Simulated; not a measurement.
Single-point calculation of LaCo4B (part 1 of 2)

System: LaCo4B (12 atoms in the cell).
Method: DFT r2SCAN, scalar-relativistic, plane waves, PAW, spin-polarised.

The structure derives from a Materials Project entry. Figures and captions count atoms from 1; the log counts them from 0 in places.

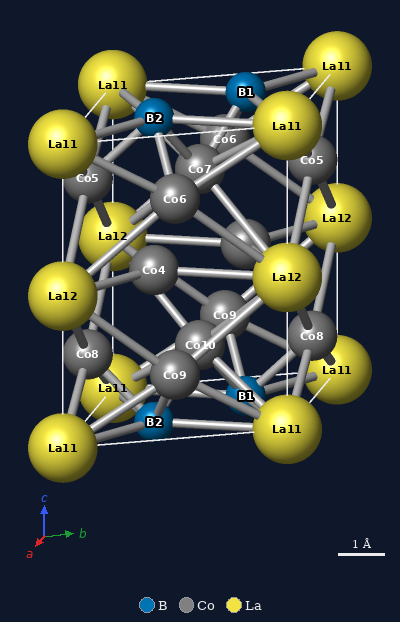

Fig. 1: The input geometry (ball-and-stick view of the cell of the calculation, seen slightly off an axis; atoms are numbered from 1 in the order of the input). An atom can appear more than once, as a periodic image.

Input file:
```yaml
crystal:
  lattice:
    - [5.13955414, 0.0, 0.0]
    - [-2.56977707, 4.45098445, 0.0]
    - [0.0, 0.0, 6.85659079]
  atoms:
    - { symbol: B, position: [0.3333333333, 0.6666666667, 0.0] }
    - { symbol: B, position: [0.6666666667, 0.3333333333, 0.0] }
    - { symbol: Co, position: [0.3333333333, 0.6666666667, 0.5], spin: 1.5 }
    - { symbol: Co, position: [0.6666666667, 0.3333333333, 0.5], spin: 1.5 }
    - { symbol: Co, position: [0.5, 0.0, 0.789607], spin: 1.5 }
    - { symbol: Co, position: [0.0, 0.5, 0.789607], spin: 1.5 }
    - { symbol: Co, position: [0.5, 0.5, 0.789607], spin: 1.5 }
    - { symbol: Co, position: [0.5, 0.0, 0.210393], spin: 1.5 }
    - { symbol: Co, position: [0.0, 0.5, 0.210393], spin: 1.5 }
    - { symbol: Co, position: [0.5, 0.5, 0.210393], spin: 1.5 }
    - { symbol: La, position: [0.0, 0.0, 0.0] }
    - { symbol: La, position: [0.0, 0.0, 0.5] }
basis:
  ecutwfc: 500
kpoints:
  mp_grid: { grid: [6, 6, 4] }
hamiltonian:
  xc: r2scan
scf:
  occupations: { method: gaussian, width: 0.1 }
  lower_state_search: "off"
output:
  forces: true
  stress: true
  eigenvalues: true
  populations: true
magnetization:
  spin_polarized: true
```

Hardware: 8 threads of Arm Neoverse V1, 24 GiB of memory available, shared host.

Command:
```bash
dft run input.yaml --threads 8 --pin off --max-ram 14336MiB --backend cpu --events-out ev --progress --plain --runs-dir out
```

Log:
```
La: projections on atomic orbitals take those of the free atom [Kr 4d10] 4f0 5s2 5p6 5d1 6s2, of charge +0.00 (hamiltonian.pseudopotentials.projection_atoms); the dataset's partial waves leave at most 1.9e-5 of an orbital's norm unspanned inside its sphere
Engine: dft, aarch64-unknown-linux-gnu
Pseudopotentials: kind: paw
Pseudopotential: B, paw, valence charge 3, recommended cutoff 500 eV (meta_gga), B.paw
Pseudopotential: Co, paw, valence charge 17, recommended cutoff 500 eV (meta_gga), Co.paw
Pseudopotential: La, paw, valence charge 11, recommended cutoff 500 eV (meta_gga), La.paw
Functional definition: r2SCAN
  parameter k0 = 0.174
  parameter k1 = 0.065
  parameter a1 = 4.9479
  exchange = r2scan_x(k0 = k0, k1 = k1, a1 = a1)
  correlation = r2scan_c
Crystal: 12 atoms, lattice volume = 156.852 Å³
Basis set: ecut = 500 eV, 4009 PW (Γ), exchange–correlation on 160×160×216 points (64 copies of the dense FFT grid, shifted against one another)
Bands: 106, of which v1, the nominal top of the filled ones, is band 82 counted from 1 (81 counted from 0)
Symmetry: 24 space group operations
Space group: P6/mmm (ITA 191), of the structure as read, at distance tolerance 5.4e-5 Å
Magnetic group: BNS 191.233 (UNI 1463), of the structure as read, at distance tolerance 5.4e-5 Å
k-points: 21 of 144
Non-local potential: B, projectors of the file, l = 0: 2, l = 1: 2, l = 2: 1
Non-local potential: Co, projectors of the file, l = 0: 3, l = 1: 2, l = 2: 3, l = 3: 1
Non-local potential: La, projectors of the file, l = 0: 3, l = 1: 2, l = 2: 2, l = 3: 3
PAW form: soft (Blöchl's): semilocal exchange-correlation on the pseudo side does not see the compensation charge
PAW frozen core: B, regenerated for the run's functional (the file was generated under x = pbe(κ = 0.804, μ = 0.2195149727645171), c = pbe(β = 0.06672455060314922))
PAW frozen core: Co, regenerated for the run's functional (the file was generated under x = pbe(κ = 0.804, μ = 0.2195149727645171), c = pbe(β = 0.06672455060314922))
PAW frozen core: La, regenerated for the run's functional (the file was generated under x = pbe(κ = 0.804, μ = 0.2195149727645171), c = pbe(β = 0.06672455060314922))
PAW one-centre angular grid: B, 302 points (default); XC on 160 Gauss nodes
PAW one-centre angular grid: Co, 590 points (default); XC on 160 Gauss nodes
PAW one-centre angular grid: La, 974 points (default); XC on 160 Gauss nodes
Initial density: superposition of atomic densities (chi_scale 0.1, normalization cell, long waves kept (reshape's long-wave potential 0.00 eV rms))
Starting moments: Σ|m| = 12 μB on 8 of 12 sites
Initial wavefunctions: pseudopotential atomic-orbital guess
Functional: x = r2scan, c = r2scan; τ floored in thin density (d = 2e-4 eV/Å³)
SCF iter   1: F=-53866.573009 eV  HF=-53896.889981 eV  |F-HF|=3.03e1  |Δ(HF+E_count)|=         —  Δρ=1.15e-1 (↑6.26e-2 ↓1.15e-1)  dr2=3.61e1  dr2_τ=4.22e-1  dr2_m=3.38e0  M=10.418 μB ∫|m|=11.970 μB  β_m=0.30  ethr=3.10e-3  ⟨swp⟩=5.0  Hψ=15361  notcnv=0  defer=4
preconditioner: auto → Kerker (q_TF=auto, 2.749 Å⁻¹)  [metal: Δε(μ)=0.017 eV  Ē_g=6.905 eV  σ=0.100 eV  W_gap=0.10  n_scr=52 (ndim 8)  ℏωp=29.1 eV  f_vac=0.000  D(μ)=14.46/eV (n_scr^D=182)]
spin=Collinear: Kerker preconditioning applied to the charge; magnetization (m = ρ↑ − ρ↓) channel mixes plain (no charge-response kernel on spin).
SCF iter   2: F=-53878.066087 eV  HF=-53896.016867 eV  |F-HF|=1.80e1  |Δ(HF+E_count)|=   8.73e-1  Δρ=8.67e-2 (↑4.68e-2 ↓8.67e-2)  dr2=2.00e1  dr2_τ=2.12e-1  dr2_m=8.64e-1  M=8.498 μB ∫|m|=10.676 μB  β_m=0.30  ethr=3.10e-3  ⟨swp⟩=3.0  Hψ=9467  notcnv=0  defer=577  κ⁻¹=1.0e0(r=1)
SCF iter   3: F=-53865.686591 eV  HF=-53896.120217 eV  |F-HF|=3.04e1  |Δ(HF+E_count)|=   1.03e-1  Δρ=1.27e-1 (↑1.50e-2 ↓1.27e-1)  dr2=3.43e1  dr2_τ=9.13e-2  dr2_m=5.57e0  M=9.056 μB ∫|m|=11.475 μB  β_m=0.30  ethr=3.10e-3  ⟨swp⟩=2.9  Hψ=8141  notcnv=0  defer=583  κ⁻¹=9.7e-2(r=2)
SCF iter   4: F=-53883.899051 eV  HF=-53895.865189 eV  |F-HF|=1.20e1  |Δ(HF+E_count)|=   2.55e-1  Δρ=7.77e-2 (↑1.11e-2 ↓7.77e-2)  dr2=1.38e1  dr2_τ=4.11e-1  dr2_m=2.33e0  M=8.850 μB ∫|m|=11.549 μB  β_m=0.30  ethr=3.10e-3  ⟨swp⟩=2.0  Hψ=4771  notcnv=0  defer=583  κ⁻¹=2.7e-4(r=3)
SCF iter   5: F=-53871.676783 eV  HF=-53896.656443 eV  |F-HF|=2.50e1  |Δ(HF+E_count)|=   7.91e-1  Δρ=1.09e-1 (↑3.00e-2 ↓1.09e-1)  dr2=2.83e1  dr2_τ=8.76e-2  dr2_m=2.41e0  M=8.046 μB ∫|m|=10.955 μB  β_m=0.30  ethr=3.10e-3  ⟨swp⟩=3.1  Hψ=7183  notcnv=0  defer=596  κ⁻¹=6.2e-5(r=4)
SCF iter   6: F=-53894.269620 eV  HF=-53895.827337 eV  |F-HF|=1.56e0  |Δ(HF+E_count)|=   8.29e-1  Δρ=1.98e-2 (↑1.93e-2 ↓1.98e-2)  dr2=1.99e0  dr2_τ=1.13e-1  dr2_m=5.18e-2  M=8.121 μB ∫|m|=11.225 μB  β_m=0.30  ethr=3.10e-3  ⟨swp⟩=2.1  Hψ=5599  notcnv=0  defer=586  κ⁻¹=3.7e-5(r=5)
SCF iter   7: F=-53895.748755 eV  HF=-53895.815500 eV  |F-HF|=6.67e-2  |Δ(HF+E_count)|=   1.18e-2  Δρ=1.48e-2 (↑1.48e-2 ↓7.88e-3)  dr2=1.92e-1  dr2_τ=9.60e-3  dr2_m=1.59e-1  M=8.166 μB ∫|m|=11.417 μB  β_m=0.30  ethr=1.21e-3  ⟨swp⟩=1.9  Hψ=4898  notcnv=0  defer=585  κ⁻¹=2.0e-5(r=6)
SCF iter   8: F=-53895.347585 eV  HF=-53895.853448 eV  |F-HF|=5.06e-1  |Δ(HF+E_count)|=   3.79e-2  Δρ=2.93e-2 (↑8.94e-3 ↓2.93e-2)  dr2=7.09e-1  dr2_τ=1.08e-2  dr2_m=5.16e-1  M=8.268 μB ∫|m|=11.639 μB  β_m=0.30  ethr=1.17e-4  ⟨swp⟩=2.0  Hψ=5312  notcnv=0  defer=585  κ⁻¹=1.7e-6(r=7)
SCF iter   9: F=-53894.784624 eV  HF=-53895.927594 eV  |F-HF|=1.14e0  |Δ(HF+E_count)|=   7.41e-2  Δρ=3.39e-2 (↑4.76e-3 ↓3.39e-2)  dr2=1.42e0  dr2_τ=3.22e-2  dr2_m=5.26e-1  M=8.296 μB ∫|m|=11.771 μB  β_m=0.30  ethr=1.17e-4  ⟨swp⟩=1.7  Hψ=4971  notcnv=0  defer=576  κ⁻¹=4.6e-7(r=8)
SCF iter  10: F=-53895.789864 eV  HF=-53895.933893 eV  |F-HF|=1.44e-1  |Δ(HF+E_count)|=   6.30e-3  Δρ=1.55e-2 (↑4.76e-3 ↓1.55e-2)  dr2=2.16e-1  dr2_τ=2.25e-2  dr2_m=1.46e-1  M=8.218 μB ∫|m|=11.758 μB  β_m=0.30  ethr=1.17e-4  ⟨swp⟩=2.0  Hψ=5632  notcnv=0  defer=574  κ⁻¹=3.0e-7(r=8)
SCF iter  11: F=-53895.500382 eV  HF=-53895.962251 eV  |F-HF|=4.62e-1  |Δ(HF+E_count)|=   2.84e-2  Δρ=1.98e-2 (↑2.43e-3 ↓1.98e-2)  dr2=5.65e-1  dr2_τ=9.67e-3  dr2_m=1.72e-1  M=8.224 μB ∫|m|=11.824 μB  β_m=0.30  ethr=1.17e-4  ⟨swp⟩=1.0  Hψ=4712  notcnv=0  defer=574  κ⁻¹=6.4e-7(r=8)
SCF iter  12: F=-53894.748100 eV  HF=-53896.001319 eV  |F-HF|=1.25e0  |Δ(HF+E_count)|=   3.91e-2  Δρ=2.73e-2 (↑1.93e-3 ↓2.73e-2)  dr2=1.45e0  dr2_τ=1.73e-2  dr2_m=2.47e-1  M=8.237 μB ∫|m|=11.892 μB  β_m=0.30  ethr=1.17e-4  ⟨swp⟩=1.2  Hψ=4054  notcnv=0  defer=574  κ⁻¹=1.6e-7(r=8)
SCF iter  13: F=-53893.126449 eV  HF=-53896.074890 eV  |F-HF|=2.95e0  |Δ(HF+E_count)|=   7.36e-2  Δρ=3.76e-2 (↑5.66e-3 ↓3.76e-2)  dr2=3.36e0  dr2_τ=3.35e-2  dr2_m=3.73e-1  M=8.249 μB ∫|m|=11.962 μB  β_m=0.30  ethr=1.17e-4  ⟨swp⟩=1.5  Hψ=4513  notcnv=0  defer=569  κ⁻¹=4.2e-7(r=8)
SCF iter  14: F=-53895.589248 eV  HF=-53895.981842 eV  |F-HF|=3.93e-1  |Δ(HF+E_count)|=   9.30e-2  Δρ=1.18e-2 (↑4.17e-3 ↓1.18e-2)  dr2=4.45e-1  dr2_τ=2.78e-2  dr2_m=2.35e-2  M=8.172 μB ∫|m|=11.871 μB  β_m=0.30  ethr=1.17e-4  ⟨swp⟩=1.8  Hψ=5929  notcnv=0  defer=569  κ⁻¹=2.1e-6(r=8)
SCF iter  15: F=-53895.911536 eV  HF=-53895.977872 eV  |F-HF|=6.63e-2  |Δ(HF+E_count)|=   3.97e-3  Δρ=3.61e-3 (↑3.61e-3 ↓3.49e-3)  dr2=7.84e-2  dr2_τ=3.18e-3  dr2_m=2.75e-3  M=8.136 μB ∫|m|=11.843 μB  β_m=1.20  ethr=1.17e-4  ⟨swp⟩=1.0  Hψ=4726  notcnv=0  defer=571
Mixer restart at iter 15: flushing history
spin-set hold released at iteration 15 (site moments contracting): the magnetisation degrees of freedom join the quasi-Newton model from the next iteration; the mixer history was flushed
SCF iter  16: F=-53895.538003 eV  HF=-53895.995933 eV  |F-HF|=4.58e-1  |Δ(HF+E_count)|=   1.81e-2  Δρ=1.86e-2 (↑1.51e-3 ↓1.86e-2)  dr2=5.31e-1  dr2_τ=2.23e-3  dr2_m=1.15e-1  M=8.047 μB ∫|m|=11.819 μB  β_m=1.20  ethr=4.78e-5  ⟨swp⟩=2.0  Hψ=5819  notcnv=0  defer=571  κ⁻¹=1.0e0(r=1)
SCF iter  17: F=-53895.961399 eV  HF=-53895.982483 eV  |F-HF|=2.11e-2  |Δ(HF+E_count)|=   1.35e-2  Δρ=4.74e-3 (↑8.61e-4 ↓4.74e-3)  dr2=3.48e-2  dr2_τ=2.30e-4  dr2_m=6.32e-3  M=8.081 μB ∫|m|=11.867 μB  β_m=1.20  ethr=4.78e-5  ⟨swp⟩=2.0  Hψ=4902  notcnv=0  defer=567  κ⁻¹=4.6e-3(r=2)
SCF iter  18: F=-53895.987599 eV  HF=-53895.984918 eV  |F-HF|=2.68e-3  |Δ(HF+E_count)|=   2.44e-3  Δρ=1.74e-3 (↑6.42e-4 ↓1.74e-3)  dr2=3.51e-3  dr2_τ=4.05e-5  dr2_m=9.30e-4  M=8.095 μB ∫|m|=11.903 μB  β_m=1.20  ethr=2.12e-5  ⟨swp⟩=1.1  Hψ=4256  notcnv=0  defer=567  κ⁻¹=1.4e-4(r=3)
SCF iter  19: F=-53895.990262 eV  HF=-53895.988575 eV  |F-HF|=1.69e-3  |Δ(HF+E_count)|=   3.66e-3  Δρ=1.15e-3 (↑4.47e-4 ↓1.15e-3)  dr2=1.59e-3  dr2_τ=1.13e-5  dr2_m=4.69e-4  M=8.105 μB ∫|m|=11.930 μB  β_m=1.20  ethr=2.14e-6  ⟨swp⟩=2.0  Hψ=5538  notcnv=0  defer=567  κ⁻¹=1.2e-4(r=4)
SCF iter  20: F=-53895.991230 eV  HF=-53895.991301 eV  |F-HF|=7.13e-5  |Δ(HF+E_count)|=   2.73e-3  Δρ=9.72e-4 (↑2.93e-4 ↓9.72e-4)  dr2=1.62e-3  dr2_τ=5.57e-6  dr2_m=3.33e-4  M=8.120 μB ∫|m|=11.957 μB  β_m=1.20  ethr=9.68e-7  ⟨swp⟩=2.0  Hψ=6265  notcnv=0  defer=567  κ⁻¹=2.4e-5(r=5)
SCF iter  21: F=-53895.992707 eV  HF=-53895.992471 eV  |F-HF|=2.36e-4  |Δ(HF+E_count)|=   1.17e-3  Δρ=4.93e-4 (↑2.72e-4 ↓4.93e-4)  dr2=4.24e-4  dr2_τ=2.85e-6  dr2_m=1.01e-4  M=8.135 μB ∫|m|=11.979 μB  β_m=1.20  ethr=9.68e-7  ⟨swp⟩=2.0  Hψ=5407  notcnv=0  defer=567  κ⁻¹=4.7e-6(r=6)
SCF iter  22: F=-53895.993196 eV  HF=-53895.993421 eV  |F-HF|=2.26e-4  |Δ(HF+E_count)|=   9.51e-4  Δρ=4.36e-4 (↑1.39e-4 ↓4.36e-4)  dr2=3.88e-4  dr2_τ=2.02e-6  dr2_m=4.84e-5  M=8.165 μB ∫|m|=12.029 μB  β_m=1.20  ethr=2.58e-7  ⟨swp⟩=2.0  Hψ=7285  notcnv=0  defer=567  κ⁻¹=1.2e-6(r=7)
SCF iter  23: F=-53895.993417 eV  HF=-53895.993517 eV  |F-HF|=1.00e-4  |Δ(HF+E_count)|=   9.55e-5  Δρ=2.96e-4 (↑5.39e-5 ↓2.96e-4)  dr2=1.79e-4  dr2_τ=5.38e-7  dr2_m=2.69e-5  M=8.175 μB ∫|m|=12.051 μB  β_m=1.20  ethr=2.37e-7  ⟨swp⟩=2.0  Hψ=5600  notcnv=0  defer=564  κ⁻¹=4.1e-7(r=8)
SCF iter  24: F=-53895.993552 eV  HF=-53895.993564 eV  |F-HF|=1.12e-5  |Δ(HF+E_count)|=   4.66e-5  Δρ=1.24e-4 (↑3.85e-5 ↓1.24e-4)  dr2=3.65e-5  dr2_τ=8.73e-8  dr2_m=4.50e-6  M=8.176 μB ∫|m|=12.055 μB  β_m=1.20  ethr=1.09e-7  ⟨swp⟩=1.1  Hψ=4046  notcnv=0  defer=564  κ⁻¹=1.3e-6(r=8)
SCF iter  25: F=-53895.993713 eV  HF=-53895.993809 eV  |F-HF|=9.56e-5  |Δ(HF+E_count)|=   2.45e-4  Δρ=2.58e-4 (↑4.47e-5 ↓2.58e-4)  dr2=1.32e-4  dr2_τ=5.80e-7  dr2_m=1.76e-5  M=8.181 μB ∫|m|=12.065 μB  β_m=1.20  ethr=2.23e-8  ⟨swp⟩=2.0  Hψ=6502  notcnv=0  defer=568  κ⁻¹=1.4e-5(r=8)
SCF iter  26: F=-53895.993799 eV  HF=-53895.993811 eV  |F-HF|=1.20e-5  |Δ(HF+E_count)|=   2.76e-6  Δρ=9.10e-5 (↑1.96e-5 ↓9.10e-5)  dr2=1.73e-5  dr2_τ=7.46e-8  dr2_m=2.36e-6  M=8.183 μB ∫|m|=12.068 μB  β_m=1.20  ethr=2.23e-8  ⟨swp⟩=2.1  Hψ=5435  notcnv=0  defer=568  κ⁻¹=3.5e-5(r=8)
SCF iter  27: F=-53895.993813 eV  HF=-53895.993812 eV  |F-HF|=8.20e-7  |Δ(HF+E_count)|=   1.00e-6  Δρ=2.68e-5 (↑1.69e-5 ↓2.68e-5)  dr2=1.26e-6  dr2_τ=1.90e-8  dr2_m=2.14e-7  M=8.184 μB ∫|m|=12.071 μB  β_m=1.20  ethr=1.05e-8  ⟨swp⟩=1.8  Hψ=4383  notcnv=0  defer=568  κ⁻¹=2.8e-5(r=8)
SCF iter  28: F=-53895.993814 eV  HF=-53895.993814 eV  |F-HF|=2.08e-7  |Δ(HF+E_count)|=   1.99e-6  Δρ=1.25e-5 (↑1.00e-5 ↓1.25e-5)  dr2=4.31e-7  dr2_τ=5.08e-9  dr2_m=4.53e-8  M=8.185 μB ∫|m|=12.073 μB  β_m=1.20  ethr=7.71e-10  ⟨swp⟩=2.0  Hψ=7065  notcnv=0  defer=568  κ⁻¹=1.7e-5(r=8)
SCF iter  29: F=-53895.993815 eV  HF=-53895.993815 eV  |F-HF|=6.43e-8  |Δ(HF+E_count)|=   6.90e-7  Δρ=1.02e-5 (↑4.11e-6 ↓1.02e-5)  dr2=2.40e-7  dr2_τ=1.43e-9  dr2_m=5.53e-8  M=8.186 μB ∫|m|=12.075 μB  β_m=1.20  ethr=2.63e-10  ⟨swp⟩=2.0  Hψ=7312  notcnv=0  defer=568  κ⁻¹=4.5e-6(r=8)
SCF iter  30: F=-53895.993815 eV  HF=-53895.993815 eV  |F-HF|=5.78e-8  |Δ(HF+E_count)|=   1.68e-7  Δρ=7.53e-6 (↑3.91e-6 ↓7.53e-6)  dr2=1.32e-7  dr2_τ=1.46e-9  dr2_m=5.56e-9  M=8.186 μB ∫|m|=12.075 μB  β_m=1.20  ethr=1.46e-10  ⟨swp⟩=2.0  Hψ=6224  notcnv=0  defer=568  κ⁻¹=9.8e-6(r=8)
SCF iter  31: F=-53895.993815 eV  HF=-53895.993815 eV  |F-HF|=5.13e-9  |Δ(HF+E_count)|=   3.33e-8  Δρ=2.41e-6 (↑2.14e-6 ↓2.41e-6)  dr2=1.92e-8  dr2_τ=4.66e-10  dr2_m=3.06e-9  M=8.186 μB ∫|m|=12.076 μB  ethr=6.10e-11  ⟨swp⟩=10.1  Hψ=18620  notcnv=0
SCF 1 converged in 31 iterations: F = -53895.993815 eV  dr2 = 1.92e-8
  greatest PAW one-centre occupation: 1.004 electrons in one spin orbital (limit 2), on the Co atom at site 3 (counted from 0), in its partial waves of l = 1
```

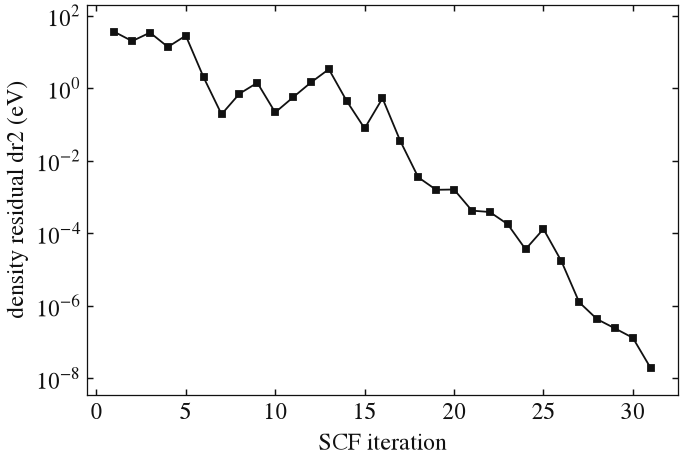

Fig. 2: Convergence of the self-consistent field: density residual dr2 against the SCF iteration. The residual falls unevenly and jumps up by a factor of two or more 8 times on the way down.

The r2SCAN single point behind this (12 atoms in its input) took 34 s of wall time on 8 threads of Arm Neoverse V1. The machine was shared with other jobs. The program was a development build.
